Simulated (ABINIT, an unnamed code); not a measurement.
**LiH2N (P-42_1m): G0W0 on several meshes in ABINIT**

Aim: the GW shift of LiH2N (P-42_1m) against the k mesh.

Calculated with ABINIT 10.8.3; LDA and many-body steps on it, plane waves.

## (1) Set-up

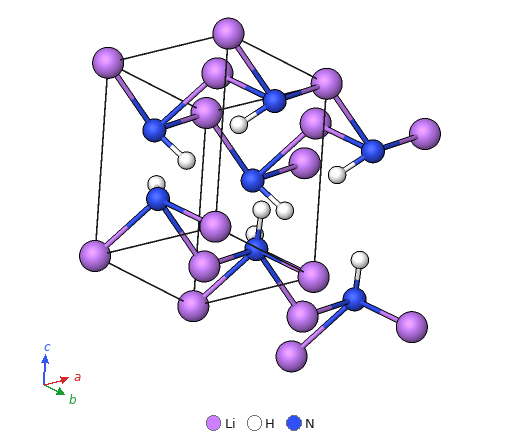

The starting structure, seen from a free direction (lithium purple, hydrogen white, nitrogen blue). 1×2×1 cells are drawn. Some periodic images of atoms are drawn too.

The cell and positions are those that the Materials Project relaxed with its own functionals (PBE, PBE+U or r2SCAN), kept fixed.

## (2) Empty states on the mesh, 4×4×2 mesh, 115 bands

This step: ABINIT 10.8.3; DFT, LDA, plane waves, norm-conserving pseudopotentials.

The sums over transitions need many empty states on a uniform mesh; this step solves for them.

run.abi

```
acell 3*1.0 Angstrom
rprim 
  3.549629640000 0.000000000000 0.000000000000
  0.000000000000 3.549629640000 0.000000000000
  0.000000000000 0.000000000000 4.747717750000
ntypat 3
znucl 3 1 7
natom 8
typat 1 1 2 2 2 2 3 3
xred 
  0.500000000000 0.500000000000 0.000000000000
  0.000000000000 0.000000000000 0.000000000000
  0.155680380000 0.655680380000 0.640877360000
  0.344319620000 0.155680380000 0.359122640000
  0.844319620000 0.344319620000 0.640877360000
  0.655680380000 0.844319620000 0.359122640000
  0.000000000000 0.500000000000 0.780522380000
  0.500000000000 0.000000000000 0.219477620000
pp_dirpath "pseudos"
pseudos "Li.upf, H.upf, N.upf"
ecut 36
ngkpt 4 4 2
nshiftk 1
shiftk 0 0 0
kptopt 1
chksymbreak 0
irdden 1
istwfk *1
nband 115
prtvol 0
optdriver 6
gwr_task "HDIAGO"
paral_kgb 0
occopt 1
indata_prefix "in"
outdata_prefix "out"
tmpdata_prefix "tmp"
```

Started as:

```sh
> OMP_NUM_THREADS=1 mpirun -n 4 abinit run.abi > log
```

Numbers of over 12 decimals in the logs are rounded to 6 here.

Log:

```text
.Version 10.8.3 of ABINIT. v10.8.2 released Aug 2026.

 Symmetries : space group P-4 2_1 m (#113); Bravais tP (primitive tetrag.)
[... echo of the input left out ...]
== DATASET  1 ==================================================================
-   mpi_nproc: 4, omp_nthreads: 1 (-1 if OMP is not activated)

--- !DatasetInfo
iteration_state: {dtset: 1, }
dimensions: {natom: 8, nkpt: 12, mband: 115, nsppol: 1, nspinor: 1, nspden: 1, mpw: 4184, }
cutoff_energies: {ecut:  36.0, pawecutdg:  -1.0, }
[...]
Direct band gap semiconductor
 Fundamental gap:     3.308 (eV)
   VBM:    -0.200 (eV) at k: [ 0.0000E+00,  0.0000E+00,  0.0000E+00]
   CBM:     3.108 (eV) at k: [ 0.0000E+00,  0.0000E+00,  0.0000E+00]
 Direct gap:         3.308 (eV) at k: [ 0.0000E+00,  0.0000E+00,  0.0000E+00]

== END DATASET(S) ==============================================================
================================================================================

 -outvars: echo values of variables after computation  --------
           etotal      0.0000000000E+00
            nband         115
             nkpt          12
          spgroup         113
 [... the other variables as echoed above ...]

 Calculation completed.
```

Elapsed: 2.8 min, on 4 MPI ranks of Intel Xeon Platinum 8259CL at 2.50GHz (Skylake/Cascade Lake), shared host; peak memory 4 GiB.

This step gave:

```yaml
gap: 3.308 eV
k_of_the_valence_top: 0, 0, 0
k_of_the_conduction_bottom: 0, 0, 0
least_direct_gap: 3.308 eV
k_points_computed: 12
lowest_point_of_the_top_converged_band_above_the_valence_top: 72.5605 eV
```

On this mesh the gap is 3.308 eV.

The density comes from a self-consistent run that is not shown.

## (3) Screening, 4×4×2 mesh, 49 bands, screening to 114.3 eV

The RPA dielectric matrix is built and inverted for each q.

This step: RPA screening on LDA, plane waves, norm-conserving pseudopotentials.

run.abi, as its differences from that of step 2:

```diff
@@ -26,10 +26,11 @@
 chksymbreak 0
-irdden 1
 istwfk *1
-nband 115
-prtvol 0
-optdriver 6
-gwr_task "HDIAGO"
-paral_kgb 0
 occopt 1
+irdwfk 1
+optdriver 3
+nband 49
+ecuteps 4.2
+inclvkb 2
+awtr 1
+symchi 1
 indata_prefix "in"
```

Log:

```text
.Version 10.8.3 of ABINIT. v10.8.2 released Aug 2026.

 Symmetries : space group P-4 2_1 m (#113); Bravais tP (primitive tetrag.)
[... echo of the input left out ...]
== DATASET  1 ==================================================================
-   mpi_nproc: 4, omp_nthreads: 1 (-1 if OMP is not activated)

--- !DatasetInfo
iteration_state: {dtset: 1, }
dimensions: {natom: 8, nkpt: 12, mband: 49, nsppol: 1, nspinor: 1, nspden: 1, mpw: 4184, }
cutoff_energies: {ecut:  36.0, pawecutdg:  -1.0, }
electrons: {nelect:   2.00000000E+01, charge:   0.00000000E+00, occopt:   1.00000000E+00, tsmear:   1.00000000E-02, }

 SCREENING: Calculation of the susceptibility and dielectric matrices

 Based on a program developped by R.W. Godby, V. Olevano, G. Onida, and L. Reining.
 Incorporated in ABINIT by V. Olevano, G.-M. Rignanese, and M. Torrent.
.Using double precision arithmetic ; gwpc =  8

[... cell and pseudopotentials left out ...]
--------------------------------------------------------------------------------

 ==== K-mesh for the wavefunctions ====
 Number of points in the irreducible wedge :    12
[... list of points left out ...]
 Together with  8 symmetry operations and time-reversal symmetry
 yields    32 points in the full Brillouin Zone.

 ==== Q-mesh for the screening function ====
 Number of points in the irreducible wedge :    12
[... list of points left out ...]
 Together with  8 symmetry operations and time-reversal symmetry
 yields    32 points in the full Brillouin Zone.

 setmesh: FFT mesh size selected  =    30x   30x   36
          total number of points  =        32400

 vcoul_init : cutoff-mode = AUXILIARY_FUNCTION
 q-points for optical limit:   1
     1)      0.000010    0.000020    0.000030

- screening: taking advantage of time-reversal symmetry
- Maximum band index for partially occupied states nbvw = 10
- Remaining bands to be divided among processors   nbcw = 39
- Number of bands treated by each node ~9

 Number of electrons calculated from density =   20.0000; Expected =   20.0000
 average of density, n =  0.049543
 r_s =    1.6891
 omega_plasma =   21.4707 [eV]

 calculating chi0 at frequencies [eV] :
  1    0.000000E+00    0.000000E+00
  2    0.000000E+00    2.147073E+01

--------------------------------------------------------------------------------
  q-point number  1        q = ( 0.000000, 0.000000, 0.000000) [r.l.u.]
--------------------------------------------------------------------------------
[... chi0 elements left out ...]
 For q-point:  0.000010 0.000020 0.000030
  dielectric constant =   2.7924
  dielectric constant without local fields =   3.1065

  Average fulfillment of the sum rule on Im[epsilon] for q-point    1 :     49.34  [%]
[... wings left out ...]
  q-point number  2        q = ( 0.250000, 0.000000, 0.000000) [r.l.u.]
--------------------------------------------------------------------------------
[... chi0 elements left out ...]
  Average fulfillment of the sum rule on Im[epsilon] for q-point    2 :     64.72  [%]

 [... 10 further q-points ...]
```

It took 25 s on 4 MPI ranks; peak memory 0.89 GiB.

This step gave:

| Item | Value |
| --- | --- |
| ε∞ with local fields, on this mesh, along the program's q direction | 2.792 |
| the same without local fields | 3.107 |
| plasma frequency | 21.47 eV |
| plane waves in the screening matrix | 157 |

Local fields lower ε∞ by 10 %. On a Γ-centred mesh this coarse the value itself is usually too large, while a short band sum pulls it down.

## (4) 4×4×2

The self-energy is evaluated for the states that the input lists, and the levels follow from it, in one-shot runs by the linearised quasiparticle equation.

This step: G0W0 on LDA, plane waves, norm-conserving pseudopotentials.

run.abi, as its differences from that of step 3:

```diff
@@ -29,8 +29,15 @@
 irdwfk 1
-optdriver 3
+optdriver 4
 nband 49
+gwcalctyp 0
+ecutsigx 36
+symsigma 1
+nkptgw 1
+kptgw 
+  0.0000000000 0.0000000000 0.0000000000
+bdgw 
+  9 12
 ecuteps 4.2
-inclvkb 2
-awtr 1
-symchi 1
+irdscr 1
+ppmodel 1
 indata_prefix "in"
```

Log:

```text
.Version 10.8.3 of ABINIT. v10.8.2 released Aug 2026.

 Symmetries : space group P-4 2_1 m (#113); Bravais tP (primitive tetrag.)
[... echo of the input left out ...]
== DATASET  1 ==================================================================
-   mpi_nproc: 4, omp_nthreads: 1 (-1 if OMP is not activated)

--- !DatasetInfo
iteration_state: {dtset: 1, }
dimensions: {natom: 8, nkpt: 12, mband: 49, nsppol: 1, nspinor: 1, nspden: 1, mpw: 4184, }
cutoff_energies: {ecut:  36.0, pawecutdg:  -1.0, }
electrons: {nelect:   2.00000000E+01, charge:   0.00000000E+00, occopt:   1.00000000E+00, tsmear:   1.00000000E-02, }

 SIGMA: Calculation of the GW corrections

 Based on a program developped by R.W. Godby, V. Olevano, G. Onida, and L. Reining.
 Incorporated in ABINIT by V. Olevano, G.-M. Rignanese, and M. Torrent.
.Using double precision arithmetic ; gwpc =  8

[... cell and pseudopotentials left out ...]
--------------------------------------------------------------------------------

 ==== K-mesh for the wavefunctions ====
 Number of points in the irreducible wedge :    12
[... list of points left out ...]
 Together with  8 symmetry operations and time-reversal symmetry
 yields    32 points in the full Brillouin Zone.

 ==== Q-mesh for screening function ====
 Number of points in the irreducible wedge :    12
[... list of points left out ...]
 Together with  8 symmetry operations and time-reversal symmetry
 yields    32 points in the full Brillouin Zone.

 vcoul_init : cutoff-mode = AUXILIARY_FUNCTION
 q-points for optical limit:   1
     1)      0.000010    0.000020    0.000030
 setmesh: FFT mesh size selected  =    40x   40x   50
          total number of points  =        80000

 Number of electrons calculated from density =   20.0000; Expected =   20.0000
 average of density, n =  0.049543
 r_s =    1.6891
 omega_plasma =   21.4707 [eV]

 === KS Band Gaps ===
  >>>> For spin  1
   Minimum direct gap =   3.3082 [eV], located at k-point      :   0.0000  0.0000  0.0000
   Fundamental gap    =   3.3082 [eV], Top of valence bands at :   0.0000  0.0000  0.0000
                                       Bottom of conduction at :   0.0000  0.0000  0.0000
 SIGMA fundamental parameters:
 PLASMON POLE MODEL  1
 number of plane-waves for SigmaX                 4173
 number of plane-waves for SigmaC and W            157
 number of plane-waves for wavefunctions          4173
 number of bands                                    49
 number of independent spin polarizations            1
 number of spinorial components                      1
 number of k-points in IBZ                          12
 number of q-points in IBZ                          12
 number of symmetry operations                       8
 number of k-points in BZ                           32
 number of q-points in BZ                           32
 number of frequencies for dSigma/dE                 9
 frequency step for dSigma/dE [eV]                0.25
 number of omega for Sigma on real axis              0
 max omega for Sigma on real axis  [eV]           0.00
 zcut for avoiding poles [eV]                     0.10

 EPSILON^-1 parameters (SCR file):
 dimension of the eps^-1 matrix on file            157
 dimension of the eps^-1 matrix used               157
 number of plane-waves for wavefunctions          4173
 number of bands                                    49
 number of q-points in IBZ                          12
 number of frequencies                               2
 number of real frequencies                          1
 number of imag frequencies                          1

 matrix elements of self-energy operator (all in [eV])

 Perturbative Calculation

--- !SelfEnergy_ee
iteration_state: {dtset: 1, }
kpoint     : [   0.000,    0.000,    0.000, ]
spin       : 1
KS_gap     :    3.308
QP_gap     :    5.564
Delta_QP_KS:    2.256
data: !SigmaeeData |
     Band     E0 <VxcDFT>   SigX SigC(E0)      Z dSigC/dE  Sig(E)    E-E0       E
        9  -0.200 -15.852 -20.254   3.422   0.795  -0.258 -16.630  -0.778  -0.978
       10  -0.200 -15.852 -20.254   3.422   0.795  -0.258 -16.630  -0.778  -0.978
       11   3.108 -10.318  -5.653  -2.914   0.844  -0.185  -8.840   1.478   4.586
       12   4.922  -7.800  -3.051  -3.117   0.858  -0.166  -6.400   1.400   6.322

== END DATASET(S) ==============================================================
================================================================================

 -outvars: echo values of variables after computation  --------
           etotal      0.0000000000E+00
            nband          49
             nkpt          12
          spgroup         113
 [... the other variables as echoed above ...]

 Calculation completed.
```

Run time: 5 s. Hardware: 4 MPI ranks; peak memory 0.64 GiB; 19 s of CPU time.

This step gave:

```
G0W0 gap on the points computed              : 5.564 eV
starting gap on the mesh                     : 3.308 eV
k of the valence top                         : 0, 0, 0
k of the conduction bottom                   : 0, 0, 0
Z at the valence top                         : 0.795
Z at the conduction bottom                   : 0.844
least direct G0W0 gap on the computed points : 5.564 eV
```

The gap on the mesh goes from 3.31 eV to 5.56 eV, a correction of +2.26 eV.

## (5) Empty states on the mesh, 2×2×2 mesh, 53 bands

This step: DFT, LDA, plane waves, norm-conserving pseudopotentials.

run.abi, as its differences from that of step 4:

```diff
@@ -21,3 +21,3 @@
 ecut 36
-ngkpt 4 4 2
+ngkpt 2 2 2
 nshiftk 1
@@ -26,18 +26,10 @@
 chksymbreak 0
+iscf -2
+irdden 1
 istwfk *1
-occopt 1
-irdwfk 1
-optdriver 4
-nband 49
-gwcalctyp 0
-ecutsigx 36
-symsigma 1
-nkptgw 1
-kptgw 
-  0.0000000000 0.0000000000 0.0000000000
-bdgw 
-  9 12
-ecuteps 4.2
-irdscr 1
-ppmodel 1
+nband 53
+nbdbuf 4
+tolwfr 1e-09
+nstep 60
+prtvol 0
 indata_prefix "in"
```

Log:

```text
.Version 10.8.3 of ABINIT. v10.8.2 released Aug 2026.

 Symmetries : space group P-4 2_1 m (#113); Bravais tP (primitive tetrag.)
[... echo of the input left out ...]
== DATASET  1 ==================================================================
-   mpi_nproc: 4, omp_nthreads: 1 (-1 if OMP is not activated)

--- !DatasetInfo
iteration_state: {dtset: 1, }
dimensions: {natom: 8, nkpt: 6, mband: 53, nsppol: 1, nspinor: 1, nspden: 1, mpw: 4184, }
cutoff_energies: {ecut:  36.0, pawecutdg:  -1.0, }
[...]
0.89028    0.94699    1.07653    1.08137    1.08137    1.14777    1.14777    1.15743
   1.19181    1.30541    1.31535    1.31535    1.41029    1.42401    1.44295    1.44295
   1.47861    1.51157    1.56341    1.56341    1.60231
 prteigrs : prtvol=0 or 1, do not print more k-points.

== END DATASET(S) ==============================================================
================================================================================

 -outvars: echo values of variables after computation  --------
            nband          53
             nkpt           6
          spgroup         113
 [... the other variables as echoed above ...]

 Calculation completed.
```

Wall time 13 s (4 MPI ranks); peak memory 0.31 GiB; 52 s of CPU time.

Numbers from this step:

| Quantity | Value |
| --- | --- |
| gap | 3.308 eV |
| k of the valence top | 0, 0, 0 |
| k of the conduction bottom | 0, 0, 0 |
| least direct gap | 3.308 eV |
| k points computed | 6 |
| lowest point of the top converged band, above the valence top | 37.53 eV |

On this mesh the gap is 3.308 eV.

## (6) Screening, 2×2×2 mesh, 49 bands, screening to 114.3 eV

This step: RPA screening on LDA, plane waves, norm-conserving pseudopotentials.

run.abi, as its differences from that of step 5:

```diff
@@ -26,10 +26,11 @@
 chksymbreak 0
-iscf -2
-irdden 1
 istwfk *1
-nband 53
-nbdbuf 4
-tolwfr 1e-09
-nstep 60
-prtvol 0
+occopt 1
+irdwfk 1
+optdriver 3
+nband 49
+ecuteps 4.2
+inclvkb 2
+awtr 1
+symchi 1
 indata_prefix "in"
```

Log:

```text
.Version 10.8.3 of ABINIT. v10.8.2 released Aug 2026.

 Symmetries : space group P-4 2_1 m (#113); Bravais tP (primitive tetrag.)
[... echo of the input left out ...]
== DATASET  1 ==================================================================
-   mpi_nproc: 4, omp_nthreads: 1 (-1 if OMP is not activated)

--- !DatasetInfo
iteration_state: {dtset: 1, }
dimensions: {natom: 8, nkpt: 6, mband: 49, nsppol: 1, nspinor: 1, nspden: 1, mpw: 4184, }
cutoff_energies: {ecut:  36.0, pawecutdg:  -1.0, }
electrons: {nelect:   2.00000000E+01, charge:   0.00000000E+00, occopt:   1.00000000E+00, tsmear:   1.00000000E-02, }

 SCREENING: Calculation of the susceptibility and dielectric matrices

 Based on a program developped by R.W. Godby, V. Olevano, G. Onida, and L. Reining.
 Incorporated in ABINIT by V. Olevano, G.-M. Rignanese, and M. Torrent.
.Using double precision arithmetic ; gwpc =  8

[... cell and pseudopotentials left out ...]
--------------------------------------------------------------------------------

 ==== K-mesh for the wavefunctions ====
 Number of points in the irreducible wedge :     6
[... list of points left out ...]
 Together with  8 symmetry operations and time-reversal symmetry
 yields     8 points in the full Brillouin Zone.

 ==== Q-mesh for the screening function ====
 Number of points in the irreducible wedge :     6
[... list of points left out ...]
 Together with  8 symmetry operations and time-reversal symmetry
 yields     8 points in the full Brillouin Zone.

 setmesh: FFT mesh size selected  =    30x   30x   36
          total number of points  =        32400

 vcoul_init : cutoff-mode = AUXILIARY_FUNCTION
 q-points for optical limit:   1
     1)      0.000010    0.000020    0.000030

- screening: taking advantage of time-reversal symmetry
- Maximum band index for partially occupied states nbvw = 10
- Remaining bands to be divided among processors   nbcw = 39
- Number of bands treated by each node ~9

 Number of electrons calculated from density =   20.0000; Expected =   20.0000
 average of density, n =  0.049543
 r_s =    1.6891
 omega_plasma =   21.4707 [eV]

 calculating chi0 at frequencies [eV] :
  1    0.000000E+00    0.000000E+00
  2    0.000000E+00    2.147073E+01

--------------------------------------------------------------------------------
  q-point number  1        q = ( 0.000000, 0.000000, 0.000000) [r.l.u.]
--------------------------------------------------------------------------------
[... chi0 elements left out ...]
 For q-point:  0.000010 0.000020 0.000030
  dielectric constant =   3.1307
  dielectric constant without local fields =   3.4649

  Average fulfillment of the sum rule on Im[epsilon] for q-point    1 :     49.01  [%]
[... wings left out ...]
  q-point number  2        q = ( 0.500000, 0.000000, 0.000000) [r.l.u.]
--------------------------------------------------------------------------------
[... chi0 elements left out ...]
  Average fulfillment of the sum rule on Im[epsilon] for q-point    2 :     57.89  [%]

 [... 4 further q-points ...]
```

Elapsed: 7.3 s, on 4 MPI ranks; peak memory 0.62 GiB.

This step gave:

```yaml
eps_infinity_with_local_fields_on_this_mesh_along_the_program_s_q_direction: 3.131
the_same_without_local_fields: 3.465
plasma_frequency: 21.47 eV
plane_waves_in_the_screening_matrix: 157
```

[end of part 1 of 2]

[Paths, hosts, dates, memory and timing lines, banners, echoed tables and standing remarks are left out of the program output.]

[Logs are printed without paths, hosts, clocks, repeated set-up lines and the standing remarks that a program may print on its own settings, such as how far it seeks lower states.]

[Runs of the session that timed out or met a known fault of the program may be left out.]

[Hosts, paths, dates, database ids (printed as entryN), source tags and the programs' standing remarks are cut or masked in the printed files.]

[G0W0 gaps are taken among the corrected bands and points alone; a level outside them can change the order at an edge.]

[Where the unnamed code stands beside ABINIT at settings called matched, ABINIT's density can come from a denser mesh and the files from another edition; pairs whose starting gaps differed by over 0.03 eV were left out, so agreement reads better than it is.]
